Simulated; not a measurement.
# Structure of Li₄WO₅

Li₄WO₅, tetragonal, space group I4 (No. 79); a = 6.550 Å and c = 4.119 Å. Cell and atoms were relaxed with r²SCAN.

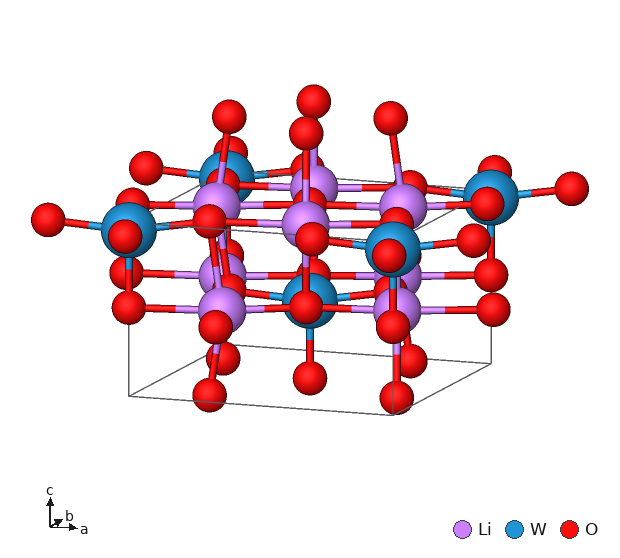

The frame is the conventional cell. Atoms beyond the cell are drawn where they complete the neighbours of those inside.

**How many O atoms surround each Li, and how are they arranged?** Six O, at the corners of a distorted octahedron, 1.96–2.24 Å away.

**How many O atoms surround each W, and how are they arranged?** Five O, at the corners of a square pyramid, 1.84–1.89 Å away.

The run says nothing on whether this crystal structure is the stable one.

The run (cell relaxation, r2SCAN, Li4WO5, 10 atoms, k-mesh 8×8×8, cutoff 500 eV) took 4.6 min on 1 thread of Intel Xeon Platinum 8259CL at 2.50GHz (Skylake/Cascade Lake), shared host.
